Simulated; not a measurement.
# Na5Os3: from a guess to a relaxed structure, part 2 of 3

Aim: relax a trial structure of Na5Os3 and see where it ends.

DFT PBE, scalar-relativistic, plane waves, PAW. Earlier steps stand in the parts before.

## (4) Relaxation on the finer mesh

input.yaml reads:

```yaml
crystal:
  lattice:
    - [-3.28759519, 3.28759519, 3.28759519]
    - [3.28759519, -3.28759519, 3.28759519]
    - [3.28759519, 3.28759519, -3.28759519]
  atoms:
    - { symbol: Na, position: [0.0, 0.0, 0.0] }
    - { symbol: Na, position: [0.0, 0.0, 0.5] }
    - { symbol: Na, position: [0.0, 0.5, 0.0] }
    - { symbol: Na, position: [0.5, 0.0, 0.0] }
    - { symbol: Na, position: [0.5, 0.5, 0.5] }
    - { symbol: Os, position: [0.0, 0.5, 0.5], spin: 1.82 }
    - { symbol: Os, position: [0.5, 0.5, 0.0], spin: 1.82 }
    - { symbol: Os, position: [0.5, 0.0, 0.5], spin: 1.82 }
basis:
  ecutwfc: 420
kpoints:
  mp_grid: { grid: [8, 8, 8] }
hamiltonian:
  xc: pbe
scf:
  occupations: { method: gaussian, width: 0.1 }
output:
  forces: true
  stress: true
  eigenvalues: true
  populations: true
  write_density: true
  write_potential: true
  elf: true
  volumetric_format: npy
magnetization:
  spin_polarized: true
relax:
  adjacent_minimum: "off"
  f_tol: 0.01
  max_steps: 80
  cell: { stress_tol: 0.05 }
```

Run with:

```console
dft run input.yaml --threads 1 --pin off --max-ram 2048MiB --backend cpu --events-out ev --progress --plain --runs-dir out
```

Log:

```text
Warning: RAYON_NUM_THREADS=1 ignored (pool sized by the plan → 1); use --threads N
Engine: dft, aarch64-unknown-linux-gnu
Pseudopotentials: kind: paw
Pseudopotential: Na, paw, valence charge 9, recommended cutoff 420 eV (normal), Na.paw
Pseudopotential: Os, paw, valence charge 16, recommended cutoff 420 eV (normal), Os.paw
Functional definition: PBE
  parameter kappa = 0.804
  parameter beta = 0.06672455060314922
  exchange = pbe_x(kappa = kappa, mu = beta*pi^2/3)
  correlation = pbe_c(beta = beta)
Crystal: 8 atoms, lattice volume = 142.133 Å³
Basis set: ecut = 420 eV, 2779 PW (Γ), exchange–correlation on 80×80×80 points (8 copies of the dense FFT grid, shifted against one another)
Bands: 60, of which v1, the nominal top of the filled ones, is band 47 counted from 1 (46 counted from 0)
Symmetry: 48 space group operations
Space group: Im-3m (ITA 229), of the structure as read, at distance tolerance 5.2e-5 Å
Magnetic group: BNS 229.140 (UNI 1642), of the structure as read, at distance tolerance 5.2e-5 Å
k-points: 29 of 512
Non-local potential: Na, projectors of the file, l = 0: 3, l = 1: 2, l = 2: 1
Non-local potential: Os, projectors of the file, l = 0: 3, l = 1: 2, l = 2: 2, l = 3: 1
PAW form: soft (Blöchl's): semilocal exchange-correlation on the pseudo side does not see the compensation charge
PAW one-centre angular grid: Na, 110 points (default); XC on 64 Gauss nodes
PAW one-centre angular grid: Os, 590 points (default); XC on 64 Gauss nodes
Initial density: superposition of atomic densities (chi_scale 0.1, normalization cell, long waves kept (reshape's long-wave potential 0.00 eV rms))
Starting moments: Σ|m| = 5.46 μB on 3 of 8 sites
Initial wavefunctions: pseudopotential atomic-orbital guess
Functional: x = pbe(κ = 0.804, μ = 0.2195149727645171), c = pbe(β = 0.06672455060314922)
SCF iter   1: F=—  HF=-41578.189903 eV  |F-HF|=—  |Δ(HF+E_count)|=         —  Δρ=4.72e-2 (↑4.72e-2 ↓4.24e-2)  dr2=1.65e1  dr2_m=1.68e-1  M=5.098 μB ∫|m|=5.251 μB  β_m=0.30  ethr=3.10e-3  ⟨swp⟩=6.1  Hψ=11822  notcnv=0  defer=37
Mixer restart at iter 1: flushing history
preconditioner: auto → Kerker (q_TF=auto, 2.542 Å⁻¹)  [metal: Δε(μ)=0.002 eV  Ē_g=5.336 eV  σ=0.100 eV  W_gap=0.01  n_scr=42 (ndim 8)  ℏωp=16.8 eV  f_vac=0.000  D(μ)=8.44/eV (n_scr^D=78)]
spin=Collinear: Kerker preconditioning applied to the charge; magnetization (m = ρ↑ − ρ↓) channel mixes plain (no charge-response kernel on spin).
SCF iter   2: F=—  HF=-41574.809852 eV  |F-HF|=—  |Δ(HF+E_count)|=    3.38e0  Δρ=2.84e-2 (↑2.84e-2 ↓2.78e-2)  dr2=6.83e0  dr2_m=9.89e-2  M=5.098 μB ∫|m|=5.295 μB  β_m=0.54  ethr=3.10e-3  ⟨swp⟩=2.4  Hψ=5782  notcnv=0  defer=296
SCF iter   3: F=—  HF=-41572.854782 eV  |F-HF|=—  |Δ(HF+E_count)|=    1.96e0  Δρ=7.42e-3 (↑7.42e-3 ↓6.84e-3)  dr2=2.45e-1  dr2_m=1.02e-2  M=5.026 μB ∫|m|=5.328 μB  β_m=0.77  ethr=3.10e-3  ⟨swp⟩=2.9  Hψ=6431  notcnv=0  defer=296
SCF iter   4: F=—  HF=-41573.384993 eV  |F-HF|=—  |Δ(HF+E_count)|=         —  Δρ=2.23e-3 (↑2.23e-3 ↓2.11e-3)  dr2=2.04e-2  dr2_m=3.27e-4  M=4.980 μB ∫|m|=5.318 μB  β_m=0.77  ethr=2.63e-4  ⟨swp⟩=2.1  Hψ=6741  notcnv=0  defer=289
Mixer restart at iter 4: flushing history
SCF iter   5: F=—  HF=-41573.405000 eV  |F-HF|=—  |Δ(HF+E_count)|=   2.00e-2  Δρ=1.24e-3 (↑1.21e-3 ↓1.24e-3)  dr2=1.00e-2  dr2_m=4.24e-5  M=4.964 μB ∫|m|=5.310 μB  β_m=0.88  ethr=2.19e-5  ⟨swp⟩=2.1  Hψ=5129  notcnv=0  defer=289
SCF iter   6: F=—  HF=-41573.407828 eV  |F-HF|=—  |Δ(HF+E_count)|=   2.83e-3  Δρ=4.55e-4 (↑4.55e-4 ↓4.15e-4)  dr2=7.20e-4  dr2_m=8.79e-6  M=4.955 μB ∫|m|=5.305 μB  β_m=0.84  ethr=1.08e-5  ⟨swp⟩=2.0  Hψ=5033  notcnv=0  defer=289
SCF iter   7: F=—  HF=-41573.407641 eV  |F-HF|=—  |Δ(HF+E_count)|=   1.86e-4  Δρ=1.75e-4 (↑1.75e-4 ↓1.66e-4)  dr2=2.09e-4  dr2_m=7.25e-7  M=4.956 μB ∫|m|=5.307 μB  β_m=0.92  ethr=7.75e-7  ⟨swp⟩=2.0  Hψ=5388  notcnv=0  defer=289
SCF iter   8: F=—  HF=-41573.407940 eV  |F-HF|=—  |Δ(HF+E_count)|=   2.99e-4  Δρ=5.92e-5 (↑5.92e-5 ↓5.52e-5)  dr2=4.27e-5  dr2_m=1.06e-7  M=4.959 μB ∫|m|=5.309 μB  β_m=0.96  ethr=2.24e-7  ⟨swp⟩=2.0  Hψ=5719  notcnv=0  defer=289
SCF iter   9: F=—  HF=-41573.407920 eV  |F-HF|=—  |Δ(HF+E_count)|=   1.98e-5  Δρ=1.96e-5 (↑1.96e-5 ↓1.95e-5)  dr2=7.92e-6  dr2_m=1.58e-8  M=4.959 μB ∫|m|=5.310 μB  β_m=0.98  ethr=4.59e-8  ⟨swp⟩=1.7  Hψ=3580  notcnv=0  defer=289
SCF iter  10: F=—  HF=-41573.407918 eV  |F-HF|=—  |Δ(HF+E_count)|=   2.07e-6  Δρ=1.62e-5 (↑1.06e-5 ↓1.62e-5)  dr2=1.89e-6  dr2_m=3.61e-8  M=4.959 μB ∫|m|=5.310 μB  β_m=0.99  ethr=8.51e-9  ⟨swp⟩=2.0  Hψ=3858  notcnv=0  defer=289
SCF iter  11: F=—  HF=-41573.407918 eV  |F-HF|=—  |Δ(HF+E_count)|=   1.78e-7  Δρ=4.63e-6 (↑4.51e-6 ↓4.63e-6)  dr2=6.67e-8  dr2_m=6.77e-10  M=4.959 μB ∫|m|=5.309 μB  β_m=0.91  ethr=2.03e-9  ⟨swp⟩=2.0  Hψ=6011  notcnv=0  defer=289
SCF iter  12: F=—  HF=-41573.407918 eV  |F-HF|=—  |Δ(HF+E_count)|=   4.53e-8  Δρ=2.40e-6 (↑1.67e-6 ↓2.40e-6)  dr2=2.92e-8  dr2_m=7.17e-10  M=4.959 μB ∫|m|=5.309 μB  β_m=0.96  ethr=7.17e-11  ⟨swp⟩=2.0  Hψ=5989  notcnv=0  defer=289
SCF iter  13: F=-41573.407918 eV  HF=-41573.407918 eV  |F-HF|=1.14e-9  |Δ(HF+E_count)|=   1.31e-8  Δρ=8.38e-7 (↑6.73e-7 ↓8.38e-7)  dr2=3.17e-9  dr2_m=1.30e-10  M=4.959 μB ∫|m|=5.309 μB  ethr=3.14e-11  ⟨swp⟩=10.9  Hψ=20702  notcnv=0
SCF 1 converged in 13 iterations: F = -41573.407918 eV  dr2 = 3.17e-9
relax step   1: F+E_penalty+E_count = -41573.40791774 eV  Δ(F+E_penalty+E_count) = +0.000e0 eV  max|allowed force component| = 2.546e-29 eV/Å  Δτ_max = 0.0000 Å  P = +4.380 GPa  Ω = 142.133 Å³  (13 SCF iters, dr2 threshold 1.00e-7 eV, accepted)
[... 23 lines left out ...]
relax step   2: F+E_penalty+E_count = -41573.53398449 eV  Δ(F+E_penalty+E_count) = -1.261e-1 eV  max|allowed force component| = 3.058e-28 eV/Å  Δτ_max = 0.0000 Å  P = -1.145 GPa  Ω = 157.081 Å³  energy of the carried Pulay correction = -2.007e-3 eV  (12 SCF iters, dr2 threshold 8.00e-7 eV, accepted)
[... 14 lines left out ...]
relax step   3: F+E_penalty+E_count = -41573.54815992 eV  Δ(F+E_penalty+E_count) = -1.418e-2 eV  max|allowed force component| = 2.909e-29 eV/Å  Δτ_max = 0.0000 Å  P = -0.151 GPa  Ω = 153.732 Å³  energy of the carried Pulay correction = -1.575e-3 eV  (8 SCF iters, dr2 threshold 8.00e-7 eV, accepted)
[... 12 lines left out ...]
relax step   4: F+E_penalty+E_count = -41573.54844368 eV  Δ(F+E_penalty+E_count) = -2.838e-4 eV  max|allowed force component| = 3.176e-29 eV/Å  Δτ_max = 0.0000 Å  P = -0.004 GPa  Ω = 153.270 Å³  energy of the carried Pulay correction = -1.515e-3 eV  (7 SCF iters, dr2 threshold 5.67e-8 eV, accepted)
[... 16 lines left out ...]
relax step   5: F+E_penalty+E_count = -41573.54965414 eV  Δ(F+E_penalty+E_count) = -1.210e-3 eV  max|allowed force component| = 3.571e-29 eV/Å  Δτ_max = 0.0000 Å  P = -0.006 GPa  Ω = 153.270 Å³  stress off target by 6.43e-3 GPa  SCF on the basis re-selected at this cell (its energy is not comparable with the rows above)  (11 SCF iters)
basis re-selected at this cell: Δ(F+E_penalty+E_count) = -1.210e-3 eV, ΔP = -0.003 GPa vs the last step (what re-selecting the basis moved, of the pressure what is left beyond the Pulay correction that the steps carried, after the strain that the cell walked since its last selection, with what the two solves' SCF thresholds leave and, on support functions, any second-order correction that the steps lacked; it is no measure of the basis error at this ecutwfc). This SCF's stress stands 6.43e-3 GPa from its target on what of the cell is left free (relax.cell.stress_tol is 5.00e-2 GPa) and its largest allowed force component is 3.57e-29 eV/Å (relax.f_tol is 1.00e-2 eV/Å): within both
SCF converged after 11 iterations
Magnetization: 5.1155 μB (49.0577 up, 43.9423 down)
Absolute magnetization: 5.5316 μB (∫|ρ↑−ρ↓|, with the PAW one-centre terms)
Spin contamination: 0.0967 ħ² per cell (⟨S²⟩ above its minimum at these occupations)
Per-site moments (μB) at R_I (Å): [(-0.036265218748766495, 1.2043513641422987), (-0.0023869659807698924, 1.2043513641422987), (-0.0023869659807700307, 1.2043513641422987), (-0.002386965980769815, 1.2043513641422987), (-0.002386965980769138, 1.2043513641422987), (1.5689208399238224, 1.2043513641422987), (1.5689208399238213, 1.2043513641422987), (1.5689208399238228, 1.2043513641422987)]
Free energy (F): -41573.549654 eV
Harris-Foulkes:  -41573.549654 eV  (|F-HF|=7.28e-11)
Internal energy: -41573.521082 eV  (E = F + TS)
E sigma→0 (E₀):  -41573.535368 eV
Entropy (-TS):   -0.028573 eV (-3.572 meV/atom)
Fermi energy:    9.072395 eV
--- Per-component energies (eV) ---
  E_band       = -1719.486042
  E_kinetic    = 2295.172385
  E_local      = -10021.491198  (includes V_loc(G=0)·N_el)
  E_nonlocal   = 574.273047
  E_hartree    = 3675.920185
  E_xc         = -988.305918
  E_vxc        = -1092.965372  (∫ρ·V_xc dr)
  E_paw        = -28350.778456  (= ΣΔE_a)
  E_vpaw       = -826.314564  (= ΣTr[D̂ρ^β])
  E_aug_tail   = -0.000367  (compensation charges beyond the density's cutoff)
  E_ewald      = -8758.310759
  E_smearing   = -0.028573  (= −TS)
  E_closure    = 0.000000  (closes the sum)
  Σ components = -41573.549654   (vs F -41573.549654, Δ=0.00e0)
--- Forces (eV/Å), atoms counted from 1 ---
  atom   1  Na    -0.00000000     0.00000000     0.00000000
  atom   2  Na     0.00000000     0.00000000    -0.00000000
  atom   3  Na     0.00000000    -0.00000000    -0.00000000
  atom   4  Na     0.00000000    -0.00000000    -0.00000000
  atom   5  Na     0.00000000    -0.00000000     0.00000000
  atom   6  Os    -0.00000000    -0.00000000     0.00000000
  atom   7  Os     0.00000000    -0.00000000     0.00000000
  atom   8  Os     0.00000000    -0.00000000    -0.00000000
  max |Σ_I F_I| component: 1.85e-28 eV/Å
--- Stress (GPa, compression-positive) ---
       -0.006434      -0.000000       0.000000
        0.000000      -0.006434       0.000000
       -0.000000      -0.000000      -0.006434
  P = ⅓ Tr σ = -0.0064 GPa (-0.064 kbar)
--- Band table (eV; the first three rows and the last of 58) ---
  k-point 0 ↑: bands = ["-76.2562", "-76.2543", "-76.2543", "-43.4108", "-41.9325", "-41.9267", "-41.9267", "-41.9267", "-35.8841", "-35.8841", "-35.8841", "-35.8349", "-35.8349", "-35.8349", "-35.6873", "-35.6873", "-35.6873", "-15.3487", "-15.3487", "-15.3487", "-13.9423", "-13.9423", "-13.9423", "-13.8977", "-13.8782", "-13.8782", "-13.8782", "-13.8347", "-13.8347", "-13.8347", "-13.8117", "-13.8117", "3.4862", "6.5198", "6.5198", "6.5198", "6.5242", "6.5242", "7.2414", "7.9733", "7.9733", "8.0309", "8.0309", "8.0309", "8.5411", "8.5411", "8.5411", "9.8933", "10.7128", "10.7128", "10.7128", "11.1270", "11.1270", "11.1270", "11.1696", "11.1696", "14.0137", "16.3940", "16.3940", "16.3940"]
[... 3 lines left out ...]
--- Relaxed structure (4 steps of the walk, 4 accepted, 1 SCFs on fresh bases) ---
  F+E_penalty+E_count = -41573.54965414 eV   max|allowed force component| = 3.571e-29 eV/Å   (the final SCF, on the basis selected at the relaxed cell)
  cell:  # Å, volume = 153.2695 Å³
    - [-3.3713094995706627, 3.3713094995706627, 3.3713094995706627]
    - [3.3713094995706627, -3.3713094995706627, 3.3713094995706627]
    - [3.3713094995706627, 3.3713094995706627, -3.3713094995706627]
  atoms:
    - { symbol: Na, position: [4.5337906606696557e-35, 9.920944652467448e-36, -2.1024202750153285e-36] }
    - { symbol: Na, position: [0.0, 0.0, 0.5] }
    - { symbol: Na, position: [0.0, 0.5, 0.0] }
    - { symbol: Na, position: [0.5, 0.0, 0.0] }
    - { symbol: Na, position: [0.5, 0.5, 0.5] }
    - { symbol: Os, position: [8.835978812108132e-35, 0.5, 0.5] }
    - { symbol: Os, position: [0.5, 0.5, 9.966898514171322e-35] }
    - { symbol: Os, position: [0.5, -8.892927294450988e-35, 0.5] }
--- Löwdin populations: 8 sites ---
  site symbol       q [e]    m [muB]
     0     Na      8.5200    -0.0663
     1     Na      8.6874    -0.0509
     2     Na      8.6874    -0.0509
     3     Na      8.6874    -0.0509
     4     Na      8.6874    -0.0509
     5     Os     16.3856     1.8127
     6     Os     16.3856     1.8127
     7     Os     16.3856     1.8127
  spilling = 0.006168 (of n_electrons = 93.000000)
```

Run time: 2.5 min. Hardware: 1 thread of Arm Neoverse V2, shared host; peak memory 0.66 GiB.

Step by step:

```
step  energy from step 1 (eV/cell)  largest force component (eV/Å)  pressure (GPa)  volume (Å³)
   1                        0.0000                          0.0000            4.38       142.13
   2                       -0.1261                          0.0000           -1.14       157.08
   3                       -0.1402                          0.0000           -0.15       153.73
   4                       -0.1405                          0.0000            0.00       153.27
   5                       -0.1417                          0.0000           -0.01       153.27
```

Step 1 is the start. Step 5 repeats the geometry before it on a plane-wave basis chosen anew for that cell, so its energy need not be comparable with the rows above.

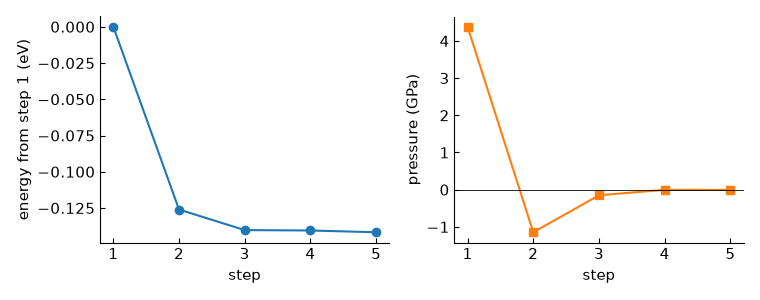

Energy and pressure along the relaxation.

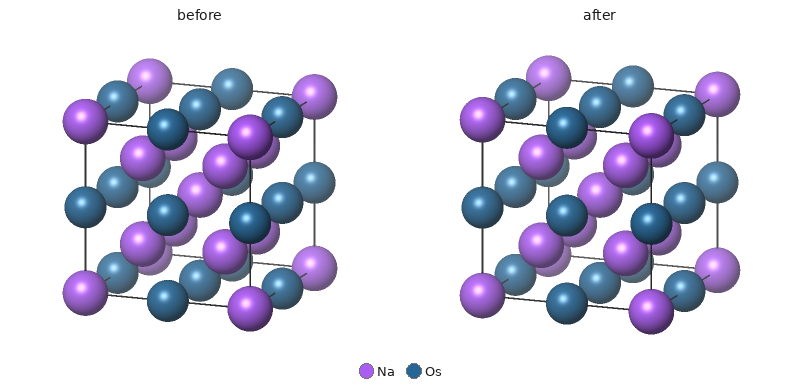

The structure before (left) and after (right) the relaxation, drawn at the same scale.

Lengths and angles in the start's conventional setting:

|  | before | after | change |
| --- | --- | --- | --- |
| a (Å) | 6.575 | 6.743 | +2.5 % |
| b (Å) | 6.575 | 6.743 | +2.5 % |
| c (Å) | 6.575 | 6.743 | +2.5 % |
| volume (Å³/atom) | 17.77 | 19.16 | +7.8 % |
| shortest distance (Å) | 2.847 | 2.920 | +2.5 % |
| space group (0.01 Å) | Im-3m | Im-3m | same |

Forces and stress were held to the start's 48 operations: a distortion of lower symmetry was not tested.

Per atom:

```tsv
atom	moment in the atom's sphere (μB)	Löwdin electrons
Na1	-0.04	8.52
Na2	0.00	8.69
Na3	0.00	8.69
Na4	0.00	8.69
Na5	0.00	8.69
Os6	1.57	16.39
Os7	1.57	16.39
Os8	1.57	16.39
```

The Löwdin counts miss 0.57 of the 93 electrons, which the atomic orbitals do not span, so they are no charges.

Axes a, b and c in the maps are those of this run's conventional cell (a, b, c = 6.743, 6.743, 6.743 Å).

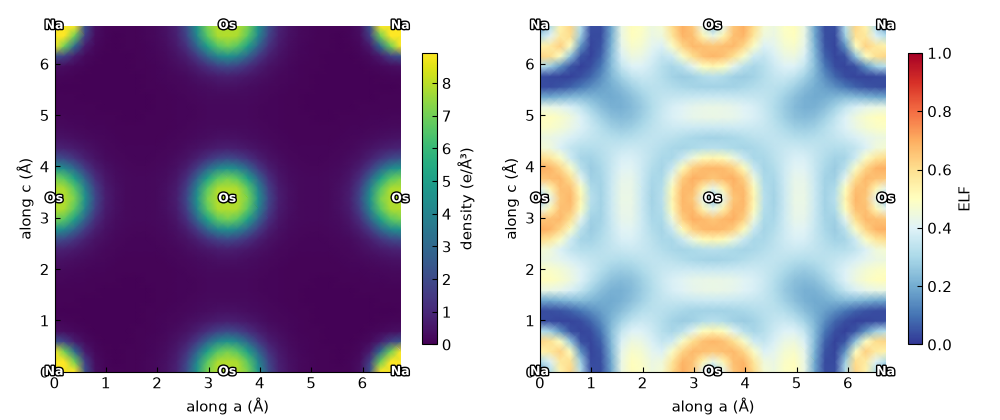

Density (left) and ELF (right) in a lattice plane of the grid's cell (edges 6.74 and 6.74 Å, at 0.000 of the third edge), which holds Na and Os. Only atoms in the plane are labelled; the density scale stops at 8.92 e/Å³. Both are smooth fields of the valence electrons: close to the nuclei they are not physical.

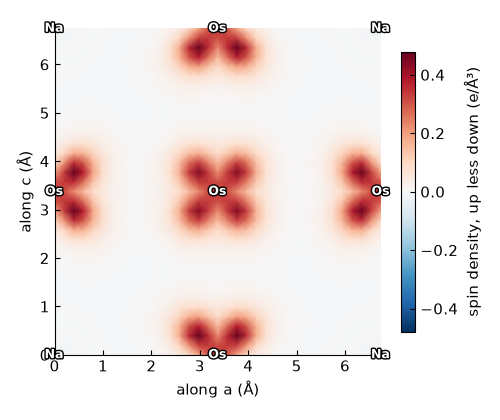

Spin density in a lattice plane of the grid's cell (edges 6.74 and 6.74 Å, at 0.000 of the third edge), which holds Na and Os.

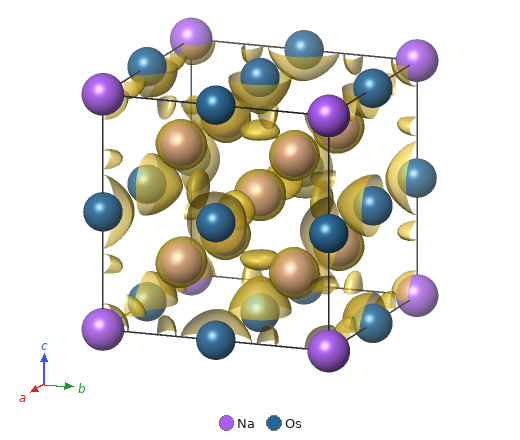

Surface of ELF = 0.45, drawn in one cell.

Outside the cores ELF peaks at 0.51 between the atoms, 1.6 Å from Os.

## (5) Relaxation repeated from the relaxed cell

input.yaml reads:

```yaml
crystal:
  lattice:
    - [-3.3713094996, 3.3713094996, 3.3713094996]
    - [3.3713094996, -3.3713094996, 3.3713094996]
    - [3.3713094996, 3.3713094996, -3.3713094996]
  atoms:
    - { symbol: Na, position: [0.0, 0.0, 0.0] }
    - { symbol: Na, position: [0.0, 0.0, 0.5] }
    - { symbol: Na, position: [0.0, 0.5, 0.0] }
    - { symbol: Na, position: [0.5, 0.0, 0.0] }
    - { symbol: Na, position: [0.5, 0.5, 0.5] }
    - { symbol: Os, position: [0.0, 0.5, 0.5], spin: 1.73 }
    - { symbol: Os, position: [0.5, 0.5, 0.0], spin: 1.73 }
    - { symbol: Os, position: [0.5, 0.0, 0.5], spin: 1.73 }
basis:
  ecutwfc: 420
kpoints:
  mp_grid: { grid: [8, 8, 8] }
hamiltonian:
  xc: pbe
scf:
  occupations: { method: gaussian, width: 0.1 }
output:
  forces: true
  stress: true
  eigenvalues: true
  populations: true
magnetization:
  spin_polarized: true
relax:
  adjacent_minimum: "off"
  f_tol: 0.01
  max_steps: 80
  cell: { stress_tol: 0.05 }
```

Run with:

```console
dft run input.yaml --threads 1 --pin off --max-ram 2048MiB --backend cpu --events-out ev --progress --plain --runs-dir out
```

Log, cut to the lines that bear on the results:

```text
Warning: RAYON_NUM_THREADS=1 ignored (pool sized by the plan → 1); use --threads N
[...]
[... 4 set-up lines as earlier in the session ...]
[...]
Crystal: 8 atoms, lattice volume = 153.270 Å³
[...]
    - { symbol: Os, position: [0.0, 0.5, 0.5] }
    - { symbol: Os, position: [0.5, 0.5, 0.0] }
    - { symbol: Os, position: [0.5, 0.0, 0.5] }
--- Löwdin populations: 8 sites ---
  site symbol       q [e]    m [muB]
     0     Na      8.5200    -0.0663
     1     Na      8.6874    -0.0509
     2     Na      8.6874    -0.0509
     3     Na      8.6874    -0.0509
     4     Na      8.6874    -0.0509
     5     Os     16.3856     1.8127
     6     Os     16.3856     1.8127
     7     Os     16.3856     1.8127
  spilling = 0.006168 (of n_electrons = 93.000000)
```

Wall time 55 s (1 thread of Arm Neoverse V2, shared host); peak memory 0.65 GiB.

Step by step:

| step | E - E(step 1) (eV/cell) | largest force component (eV/Å) | pressure (GPa) | volume (Å³) |
| --- | --- | --- | --- | --- |
| 1 | 0.0000 | 0.0000 | -0.01 | 153.27 |
| 2 | 0.0000 | 0.0000 | -0.01 | 153.27 |

Step 1 is the start. Step 2 repeats the geometry before it on a plane-wave basis chosen anew for that cell, so its energy need not be comparable with the rows above.

Lengths and angles in the start's conventional setting:

|  | before | after | change |
| --- | --- | --- | --- |
| a (Å) | 6.743 | 6.743 | 0.0 % |
| b (Å) | 6.743 | 6.743 | 0.0 % |
| c (Å) | 6.743 | 6.743 | 0.0 % |
| volume (Å³/atom) | 19.16 | 19.16 | 0.0 % |
| shortest distance (Å) | 2.920 | 2.920 | 0.0 % |
| space group (0.01 Å) | Im-3m | Im-3m | same |

Forces and stress were held to the start's 48 operations: a distortion of lower symmetry was not tested.

Per atom:

```tsv
atom	moment in the atom's sphere (μB)	Löwdin electrons
Na1	-0.04	8.52
Na2	0.00	8.69
Na3	0.00	8.69
Na4	0.00	8.69
Na5	0.00	8.69
Os6	1.57	16.39
Os7	1.57	16.39
Os8	1.57	16.39
```

The Löwdin counts miss 0.57 of the 93 electrons, which the atomic orbitals do not span, so they are no charges.

(Continued in part 3 of 3.)
